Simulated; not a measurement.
**C₉H₁₇N₂Y: single points with varied inputs**

How do the results and run time of C₉H₁₇N₂Y respond when the settings are drawn wide?

Method: the settings change from run to run; program: unnamed code, Gaussian basis.

**1. The molecule**

The geometry comes from an earlier relaxation with PBE0-D4 in a triple-zeta def2 set; it is a stationary point, not always the lowest conformer. Y takes a core potential in def2 sets; no spin-orbit term is included.

29 atoms, charge 0, spin multiplicity 1.

Atoms are counted from 1 here; the program's logs count them from 0.

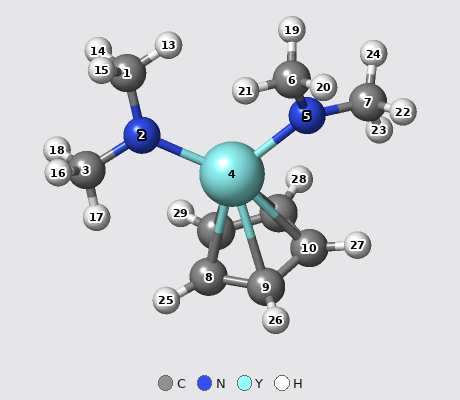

The structure; carbon grey, nitrogen blue, yttrium teal, hydrogen white; atoms are numbered from 1 in the order of the file.

**2. wPBEh/def2-mTZVP**

Set apart from the defaults: high accuracy.

Contents of in.yaml:

```yaml
crystal:
  periodic: [false, false, false]
  atoms:
    - {symbol: C, position_ang: [-2.986281, 0.318093, -0.520476]}
    - {symbol: N, position_ang: [-1.941362, -0.649038, -0.306160]}
    - {symbol: C, position_ang: [-2.428193, -1.974176, -0.596041]}
    - {symbol: Y, position_ang: [0.127396, -0.270256, 0.233099]}
    - {symbol: N, position_ang: [0.558004, 1.757565, 0.780382]}
    - {symbol: C, position_ang: [-0.568907, 2.340014, 1.465867]}
    - {symbol: C, position_ang: [1.638004, 2.695491, 0.668415]}
    - {symbol: C, position_ang: [1.353600, -2.535342, -0.362388]}
    - {symbol: C, position_ang: [2.162194, -1.939697, 0.632472]}
    - {symbol: C, position_ang: [2.751740, -0.782670, 0.081912]}
    - {symbol: C, position_ang: [2.289728, -0.647652, -1.241133]}
    - {symbol: C, position_ang: [1.425544, -1.733824, -1.518806]}
    - {symbol: H, position_ang: [-2.627849, 1.338114, -0.350068]}
    - {symbol: H, position_ang: [-3.376567, 0.281970, -1.551574]}
    - {symbol: H, position_ang: [-3.851421, 0.158406, 0.145844]}
    - {symbol: H, position_ang: [-3.265312, -2.266759, 0.060513]}
    - {symbol: H, position_ang: [-1.641282, -2.725771, -0.465611]}
    - {symbol: H, position_ang: [-2.795682, -2.067975, -1.632113]}
    - {symbol: H, position_ang: [-0.998036, 3.206613, 0.934922]}
    - {symbol: H, position_ang: [-0.312723, 2.682238, 2.482413]}
    - {symbol: H, position_ang: [-1.389944, 1.612842, 1.581602]}
    - {symbol: H, position_ang: [1.995323, 3.040723, 1.653340]}
    - {symbol: H, position_ang: [2.487356, 2.247093, 0.147747]}
    - {symbol: H, position_ang: [1.347252, 3.599759, 0.107832]}
    - {symbol: H, position_ang: [0.792418, -3.454147, -0.259877]}
    - {symbol: H, position_ang: [2.339622, -2.331549, 1.625482]}
    - {symbol: H, position_ang: [3.425589, -0.109987, 0.592726]}
    - {symbol: H, position_ang: [2.563576, 0.137676, -1.932387]}
    - {symbol: H, position_ang: [0.926222, -1.927763, -2.457921]}
basis:
  gaussian: {orbitals: def2-mTZVP}
hamiltonian: {xc: {name: wPBEh}}
accuracy: high
output: {forces: true}
```

On the command line:

```sh
dft run in.yaml --threads 11 --pin off --events-out ev --progress --plain --max-ram 174080MiB --backend cuda --devices 0, --max-vram 75GiB
```

The log of the run:

```text
Functional definition: wPBEh
  name "wPBEh"
  cite "Heyd, Scuseria & Ernzerhof, J. Chem. Phys. 118, 8207 (2003) doi:10.1063/1.1564060"
  cite "Krukau, Vydrov, Izmaylov & Scuseria, J. Chem. Phys. 125, 224106 (2006) doi:10.1063/1.2404663"
  cite "Heyd & Scuseria, J. Chem. Phys. 120, 7274 (2004) doi:10.1063/1.1668634"
  cite "Ernzerhof & Perdew, J. Chem. Phys. 109, 3313 (1998) doi:10.1063/1.476928"
  cite "Perdew, Burke & Ernzerhof, Phys. Rev. Lett. 77, 3865 (1996) doi:10.1103/PhysRevLett.77.3865"
  parent pbe
  parameter a = 0.25
  parameter omega = 0.11/bohr
  exchange = wpbe_x - a*pbe_x_sr(omega) + a*exact_x_sr(omega)
  correlation = pbe_c
6465 factors; integrals over basis functions are off by at most 5.3e-8 eV
217 factors; integrals over basis functions are off by at most 2.4e-9 eV
mean field evaluation 1: about -13589.9763 eV, gradient 1.2e2 eV
mean field evaluation 2: about -13471.6349 eV, gradient 2.3e2 eV
mean field evaluation 4: about -13622.9288 eV, gradient 1.7e1 eV
mean field evaluation 8: about -13623.5438 eV, gradient 8.6e-1 eV
mean field evaluation 16: about -13624.0831 eV, gradient 9.5e-4 eV
mean field -13624.08306252 eV, -500.6758178123 hartree, gradient 4.0e-8 eV, S^2 0.000000; 0 other end points of the search recorded, 0 dependent functions left out
the calculation of the forces begins
reference -13624.08307093 eV, -500.6758181215 hartree; 48, 48 occupied and 245, 245 virtual orbitals, 6465 factors
Total energy: -13624.08307093 eV, -500.6758181215 hartree
Atom 0 at    -2.986281     0.318093    -0.520476 Å, force    -0.069161     0.041045    -0.015767 eV/Å
Atom 1 at    -1.941362    -0.649038    -0.306160 Å, force    -0.085496    -0.006315    -0.010109 eV/Å
Atom 2 at    -2.428193    -1.974176    -0.596041 Å, force    -0.047031    -0.062491    -0.016303 eV/Å
Atom 3 at     0.127396    -0.270256     0.233099 Å, force     0.054077    -0.082479     0.029143 eV/Å
Atom 4 at     0.558004     1.757565     0.780382 Å, force     0.010324     0.092093     0.024893 eV/Å
Atom 5 at    -0.568907     2.340014     1.465867 Å, force    -0.051953     0.076241     0.047039 eV/Å
Atom 6 at     1.638004     2.695491     0.668415 Å, force     0.044816     0.048425    -0.005830 eV/Å
Atom 7 at     1.353600    -2.535342    -0.362388 Å, force     0.011611    -0.040220    -0.007994 eV/Å
Atom 8 at     2.162194    -1.939697     0.632472 Å, force     0.028552    -0.025585     0.027896 eV/Å
Atom 9 at     2.751740    -0.782670     0.081912 Å, force     0.047784    -0.012850     0.001183 eV/Å
Atom 10 at     2.289728    -0.647652    -1.241133 Å, force     0.031206     0.014005    -0.028837 eV/Å
Atom 11 at     1.425544    -1.733824    -1.518806 Å, force     0.000225    -0.024008    -0.035584 eV/Å
Atom 12 at    -2.627849     1.338114    -0.350068 Å, force    -0.022601    -0.008375    -0.012337 eV/Å
Atom 13 at    -3.376567     0.281970    -1.551574 Å, force     0.000129     0.012155     0.010034 eV/Å
Atom 14 at    -3.851421     0.158406     0.145844 Å, force     0.001182     0.010168    -0.006797 eV/Å
Atom 15 at    -3.265312    -2.266759     0.060513 Å, force     0.007103    -0.007771    -0.008521 eV/Å
Atom 16 at    -1.641282    -2.725771    -0.465611 Å, force    -0.022142    -0.003666    -0.006228 eV/Å
Atom 17 at    -2.795682    -2.067975    -1.632113 Å, force     0.000994    -0.009722     0.009323 eV/Å
Atom 18 at    -0.998036     3.206613     0.934922 Å, force    -0.001710    -0.006079     0.015072 eV/Å
Atom 19 at    -0.312723     2.682238     2.482413 Å, force    -0.014530    -0.001164    -0.007532 eV/Å
Atom 20 at    -1.389944     1.612842     1.581602 Å, force    -0.000699     0.026149     0.016659 eV/Å
Atom 21 at     1.995323     3.040723     1.653340 Å, force     0.007712     0.000880    -0.008588 eV/Å
Atom 22 at     2.487356     2.247093     0.147747 Å, force    -0.007075     0.019381     0.009050 eV/Å
Atom 23 at     1.347252     3.599759     0.107832 Å, force     0.011451    -0.003525     0.001584 eV/Å
Atom 24 at     0.792418    -3.454147    -0.259877 Å, force     0.010389    -0.013943    -0.002598 eV/Å
Atom 25 at     2.339622    -2.331549     1.625482 Å, force     0.013134    -0.010626     0.001335 eV/Å
Atom 26 at     3.425589    -0.109987     0.592726 Å, force     0.012900    -0.005223    -0.000526 eV/Å
Atom 27 at     2.563576     0.137676    -1.932387 Å, force     0.014687    -0.005529    -0.009330 eV/Å
Atom 28 at     0.926222    -1.927763    -2.457921 Å, force     0.014123    -0.010970    -0.010331 eV/Å
Dipole moment:    -0.070675    -0.059494     0.265264 e Å
```

Wall time 9 s (1 × H100 with 11 threads of AMD EPYC 7R13, shared host).

Largest force 0.104 eV/Å, dipole 1.35 D.

**3. wB97X/def2-SVP**

Set apart from the defaults: charge -1, multiplicity 2.

Edit in.yaml of step 2 so:

```diff
@@ -33,5 +33,6 @@
 basis:
-  gaussian: {orbitals: def2-mTZVP}
-hamiltonian: {xc: {name: wPBEh}}
-accuracy: high
+  gaussian: {orbitals: def2-SVP}
+total_charge: -1
+magnetization: {spin_polarized: true, initial_magnetization: 1}
+hamiltonian: {xc: {name: wB97X}}
 output: {forces: true}
```

On the command line:

```sh
dft run in.yaml --threads 11 --pin off --events-out ev --progress --plain --max-ram 174080MiB --backend cpu
```

The log of the run:

```text
Functional definition: wB97X
  name "wB97X"
  cite "Chai & Head-Gordon, J. Chem. Phys. 128, 084106 (2008) doi:10.1063/1.2834918"
  cite "Becke, J. Chem. Phys. 107, 8554 (1997) doi:10.1063/1.475007"
  parameter omega = 0.3/bohr
  parameter cx = 0.157706
  parameter cx1 = 0.726479
  parameter cx2 = 1.04760
  parameter cx3 = -5.70635
  parameter cx4 = 13.2794
  parameter css1 = -4.33879
  parameter css2 = 18.2308
  parameter css3 = -31.7430
  parameter css4 = 17.2901
  parameter cos1 = 2.37031
  parameter cos2 = -11.3995
  parameter cos3 = 6.58405
  parameter cos4 = -3.78132
  # The coefficients of nought are those of the uniform gas.
  exchange = spin_sum(e_x_unif_sr(omega)*poly(b97_u_x, 1 - cx, cx1, cx2, cx3, cx4)) + cx*exact_x_sr(omega)
      + exact_x_lr(omega)
  correlation = spin_sum(e_c_pw_same_spin*poly(b97_u_same, 1, css1, css2, css3, css4))
      + integral(e_c_pw_opposite_spin*poly(b97_u_opposite, 1, cos1, cos2, cos3, cos4))
2792 factors; integrals over basis functions are off by at most 1.4e-3 eV
759 factors; integrals over basis functions are off by at most 1.3e-5 eV
mean field evaluation 1: about -13613.2058 eV, gradient 4.1e1 eV
mean field evaluation 2: about -13614.7391 eV, gradient 4.1e1 eV
mean field evaluation 4: about -13621.9414 eV, gradient 2.4e0 eV
mean field evaluation 8: about -13622.3953 eV, gradient 3.2e-1 eV
mean field evaluation 16: about -13622.4047 eV, gradient 2.3e-2 eV
mean field evaluation 32: about -13621.6004 eV, gradient 3.2e0 eV
mean field -13622.40469414 eV, -500.6141389122 hartree, gradient 5.4e-5 eV, S^2 0.750931; 2 other end points of the search recorded, 0 dependent functions left out
the calculation of the forces begins
reference -13622.40464818 eV, -500.6141372233 hartree; 49, 48 occupied and 221, 222 virtual orbitals, 2792 factors
Total energy: -13622.40464818 eV, -500.6141372233 hartree
Atom 0 at    -2.986281     0.318093    -0.520476 Å, force     0.429659    -0.467753     0.083169 eV/Å
Atom 1 at    -1.941362    -0.649038    -0.306160 Å, force    -0.810681    -0.048242    -0.509599 eV/Å
Atom 2 at    -2.428193    -1.974176    -0.596041 Å, force     0.186098     0.555413     0.189999 eV/Å
Atom 3 at     0.127396    -0.270256     0.233099 Å, force     0.044945    -0.545963     0.894052 eV/Å
Atom 4 at     0.558004     1.757565     0.780382 Å, force     0.084177     0.953680     0.053185 eV/Å
Atom 5 at    -0.568907     2.340014     1.465867 Å, force     0.372597    -0.238148    -0.175615 eV/Å
Atom 6 at     1.638004     2.695491     0.668415 Å, force    -0.520068    -0.390659     0.064567 eV/Å
Atom 7 at     1.353600    -2.535342    -0.362388 Å, force     0.335016     0.070368    -0.152177 eV/Å
Atom 8 at     2.162194    -1.939697     0.632472 Å, force     0.186412    -0.211194     0.011323 eV/Å
Atom 9 at     2.751740    -0.782670     0.081912 Å, force    -0.006413    -0.258543    -0.159310 eV/Å
Atom 10 at     2.289728    -0.647652    -1.241133 Å, force     0.032991    -0.157342    -0.147796 eV/Å
Atom 11 at     1.425544    -1.733824    -1.518806 Å, force     0.315511    -0.078642    -0.002839 eV/Å
Atom 12 at    -2.627849     1.338114    -0.350068 Å, force     0.099664     0.325993     0.061979 eV/Å
Atom 13 at    -3.376567     0.281970    -1.551574 Å, force    -0.219407     0.055733    -0.379493 eV/Å
Atom 14 at    -3.851421     0.158406     0.145844 Å, force    -0.348814    -0.008064     0.220481 eV/Å
Atom 15 at    -3.265312    -2.266759     0.060513 Å, force    -0.279151    -0.163972     0.195421 eV/Å
Atom 16 at    -1.641282    -2.725771    -0.465611 Å, force     0.208251    -0.215272     0.065453 eV/Å
Atom 17 at    -2.795682    -2.067975    -1.632113 Å, force    -0.174179    -0.090810    -0.408964 eV/Å
Atom 18 at    -0.998036     3.206613     0.934922 Å, force    -0.170109     0.395261    -0.199270 eV/Å
Atom 19 at    -0.312723     2.682238     2.482413 Å, force     0.010963     0.115786     0.338456 eV/Å
Atom 20 at    -1.389944     1.612842     1.581602 Å, force    -0.110489    -0.158535     0.074923 eV/Å
Atom 21 at     1.995323     3.040723     1.653340 Å, force     0.178216     0.165160     0.328100 eV/Å
Atom 22 at     2.487356     2.247093     0.147747 Å, force     0.307824    -0.134362    -0.174619 eV/Å
Atom 23 at     1.347252     3.599759     0.107832 Å, force    -0.025274     0.391907    -0.199092 eV/Å
Atom 24 at     0.792418    -3.454147    -0.259877 Å, force    -0.251610    -0.299257     0.084256 eV/Å
Atom 25 at     2.339622    -2.331549     1.625482 Å, force     0.015083    -0.092731     0.261329 eV/Å
Atom 26 at     3.425589    -0.109987     0.592726 Å, force     0.221856     0.278795     0.217815 eV/Å
Atom 27 at     2.563576     0.137676    -1.932387 Å, force     0.085523     0.299611    -0.272243 eV/Å
Atom 28 at     0.926222    -1.927763    -2.457921 Å, force    -0.198593    -0.048218    -0.363493 eV/Å
Dipole moment:     0.099285     0.244078    -0.728174 e Å
```

Run time: 22 s. Hardware: 11 threads of AMD EPYC 7R13, shared host; peak memory 2.5 GiB.

Largest force 1.049 eV/Å, ⟨S²⟩ 0.751.

**4. B97/def2-TZVPD**

Options: a point charge of -1.00 e beside it, high accuracy, the search for lower states set to full.

Edit in.yaml of step 3 so:

```diff
@@ -33,6 +33,6 @@
 basis:
-  gaussian: {orbitals: def2-SVP}
-total_charge: -1
-magnetization: {spin_polarized: true, initial_magnetization: 1}
-hamiltonian: {xc: {name: wB97X}}
+  gaussian: {orbitals: def2-TZVPD, point_charges: [{charge: -1.00, position_ang: [8.272, -0.930, -0.638]}]}
+hamiltonian: {xc: {name: B97}}
+accuracy: high
+scf: {lower_state_search: full}
 output: {forces: true}
```

On the command line:

```sh
dft run in.yaml --threads 11 --pin off --events-out ev --progress --plain --max-ram 174080MiB --backend cuda --devices 0, --max-vram 75GiB
```

The log of the run:

```text
Functional definition: B97
  name "B97"
  cite "Becke, J. Chem. Phys. 107, 8554 (1997) doi:10.1063/1.475007"
  parameter cx = 0.1943
  parameter cx0 = 0.8094
  parameter cx1 = 0.5073
  parameter cx2 = 0.7481
  parameter css0 = 0.1737
  parameter css1 = 2.3487
  parameter css2 = -2.4868
  parameter cos0 = 0.9454
  parameter cos1 = 0.7471
  parameter cos2 = -4.5961
  exchange = spin_sum(e_x_unif_s*poly(b97_u_x, cx0, cx1, cx2)) + cx*exact_x
  correlation = spin_sum(e_c_pw_same_spin*poly(b97_u_same, css0, css1, css2))
      + integral(e_c_pw_opposite_spin*poly(b97_u_opposite, cos0, cos1, cos2))
10128 factors; integrals over basis functions are off by at most 6.5e-8 eV
mean field evaluation 1: about -13601.1468 eV, gradient 1.2e2 eV
mean field evaluation 2: about -13601.5816 eV, gradient 1.2e2 eV
mean field evaluation 4: about -13629.9200 eV, gradient 4.8e1 eV
mean field evaluation 8: about -13635.3946 eV, gradient 8.5e-1 eV
mean field evaluation 16: about -13635.4263 eV, gradient 2.3e-3 eV
mean field evaluation 32: about -13583.5947 eV, gradient 1.0e2 eV
mean field evaluation 64: about -13635.1056 eV, gradient 3.1e0 eV
mean field evaluation 96: about -13635.1215 eV, gradient 1.7e0 eV
mean field evaluation 128: about -13635.1272 eV, gradient 7.0e-1 eV
mean field -13635.42629373 eV, -501.0926738705 hartree, gradient 3.8e-8 eV, S^2 0.000000; 3 other end points of the search recorded, 0 dependent functions left out
the calculation of the forces begins
reference -13635.42629890 eV, -501.0926740607 hartree; 48, 48 occupied and 552, 552 virtual orbitals, 10128 factors
Total energy: -13635.42629890 eV, -501.0926740607 hartree
Atom 0 at    -2.986281     0.318093    -0.520476 Å, force    -0.123549     0.165030    -0.034716 eV/Å
Atom 1 at    -1.941362    -0.649038    -0.306160 Å, force    -0.108241    -0.000567     0.025898 eV/Å
Atom 2 at    -2.428193    -1.974176    -0.596041 Å, force    -0.039106    -0.237363    -0.039161 eV/Å
Atom 3 at     0.127396    -0.270256     0.233099 Å, force     0.392240    -0.159754     0.007329 eV/Å
Atom 4 at     0.558004     1.757565     0.780382 Å, force    -0.098596    -0.033475    -0.002768 eV/Å
Atom 5 at    -0.568907     2.340014     1.465867 Å, force    -0.173245     0.060012     0.119977 eV/Å
Atom 6 at     1.638004     2.695491     0.668415 Å, force     0.295832     0.152752    -0.052083 eV/Å
Atom 7 at     1.353600    -2.535342    -0.362388 Å, force    -0.219513    -0.355571     0.028629 eV/Å
Atom 8 at     2.162194    -1.939697     0.632472 Å, force     0.043637    -0.067993     0.331351 eV/Å
Atom 9 at     2.751740    -0.782670     0.081912 Å, force     0.223474     0.227764     0.165439 eV/Å
Atom 10 at     2.289728    -0.647652    -1.241133 Å, force     0.086788     0.266800    -0.174170 eV/Å
Atom 11 at     1.425544    -1.733824    -1.518806 Å, force    -0.184635    -0.070977    -0.325770 eV/Å
Atom 12 at    -2.627849     1.338114    -0.350068 Å, force    -0.003911     0.041679    -0.001524 eV/Å
Atom 13 at    -3.376567     0.281970    -1.551574 Å, force    -0.052094     0.014937    -0.086594 eV/Å
Atom 14 at    -3.851421     0.158406     0.145844 Å, force    -0.099012     0.005609     0.052882 eV/Å
Atom 15 at    -3.265312    -2.266759     0.060513 Å, force    -0.086726    -0.043947     0.050827 eV/Å
Atom 16 at    -1.641282    -2.725771    -0.465611 Å, force     0.005421    -0.024557    -0.001433 eV/Å
Atom 17 at    -2.795682    -2.067975    -1.632113 Å, force    -0.038904    -0.030309    -0.086454 eV/Å
Atom 18 at    -0.998036     3.206613     0.934922 Å, force    -0.049573     0.091191    -0.028142 eV/Å
Atom 19 at    -0.312723     2.682238     2.482413 Å, force     0.005333     0.042893     0.086780 eV/Å
Atom 20 at    -1.389944     1.612842     1.581602 Å, force    -0.036128    -0.008189     0.028647 eV/Å
Atom 21 at     1.995323     3.040723     1.653340 Å, force     0.037023     0.021123     0.049303 eV/Å
Atom 22 at     2.487356     2.247093     0.147747 Å, force     0.025601     0.020766     0.008194 eV/Å
Atom 23 at     1.347252     3.599759     0.107832 Å, force    -0.018227     0.074036    -0.043427 eV/Å
Atom 24 at     0.792418    -3.454147    -0.259877 Å, force     0.003210    -0.060986    -0.003118 eV/Å
Atom 25 at     2.339622    -2.331549     1.625482 Å, force     0.047976    -0.027122     0.021221 eV/Å
Atom 26 at     3.425589    -0.109987     0.592726 Å, force     0.100709    -0.048138    -0.033586 eV/Å
Atom 27 at     2.563576     0.137676    -1.932387 Å, force     0.067294    -0.007733    -0.023302 eV/Å
Atom 28 at     0.926222    -1.927763    -2.457921 Å, force     0.007109    -0.025277    -0.053900 eV/Å
Dipole moment:     0.360565    -0.104368     0.237276 e Å
```

Wall time 28 s (1 × H100 with 11 threads of AMD EPYC 7R13, shared host); peak host memory 3.1 GiB.

Largest force 0.424 eV/Å, dipole 2.13 D.

**5. wB97/def2-TZVPD**

Set apart from the defaults: high accuracy.

Edit in.yaml of step 4 so:

```diff
@@ -33,6 +33,4 @@
 basis:
-  gaussian: {orbitals: def2-TZVPD, point_charges: [{charge: -1.00, position_ang: [8.272, -0.930, -0.638]}]}
-hamiltonian: {xc: {name: B97}}
+  gaussian: {orbitals: def2-TZVPD}
+hamiltonian: {xc: {name: wB97}}
 accuracy: high
-scf: {lower_state_search: full}
-output: {forces: true}
```

Launched as before.

The log of the run:

```text
Functional definition: wB97
  name "wB97"
  cite "Chai & Head-Gordon, J. Chem. Phys. 128, 084106 (2008) doi:10.1063/1.2834918"
  cite "Becke, J. Chem. Phys. 107, 8554 (1997) doi:10.1063/1.475007"
  parameter omega = 0.4/bohr
  parameter cx1 = 1.13116
  parameter cx2 = -2.74915
  parameter cx3 = 12.0900
  parameter cx4 = -5.71642
  parameter css1 = -2.55352
  parameter css2 = 11.8926
  parameter css3 = -26.9452
  parameter css4 = 17.0927
  parameter cos1 = 3.99051
  parameter cos2 = -17.0066
  parameter cos3 = 1.07292
  parameter cos4 = 8.88211
  # The coefficients of nought are those of the uniform gas.
  exchange = spin_sum(e_x_unif_sr(omega)*poly(b97_u_x, 1, cx1, cx2, cx3, cx4)) + exact_x_lr(omega)
  correlation = spin_sum(e_c_pw_same_spin*poly(b97_u_same, 1, css1, css2, css3, css4))
      + integral(e_c_pw_opposite_spin*poly(b97_u_opposite, 1, cos1, cos2, cos3, cos4))
10128 factors; integrals over basis functions are off by at most 6.5e-8 eV
1981 factors; integrals over basis functions are off by at most 2.1e-9 eV
mean field evaluation 1: about -13621.2294 eV, gradient 8.3e1 eV
mean field evaluation 2: about -13622.3256 eV, gradient 8.5e1 eV
mean field evaluation 4: about -13637.2623 eV, gradient 4.4e0 eV
mean field evaluation 8: about -13637.2967 eV, gradient 2.5e-1 eV
mean field evaluation 16: about -13637.2969 eV, gradient 6.2e-4 eV
mean field -13637.29694007 eV, -501.1614188557 hartree, gradient 6.2e-8 eV, S^2 0.000000; 0 other end points of the search recorded, 0 dependent functions left out
reference -13637.29693759 eV, -501.1614187646 hartree; 48, 48 occupied and 552, 552 virtual orbitals, 10128 factors
Total energy: -13637.29693759 eV, -501.1614187646 hartree
```

It took 18 s on 1 × H100 with 11 threads of AMD EPYC 7R13, shared host; peak host memory 3.1 GiB.

(Continued in part 2 of 2.)
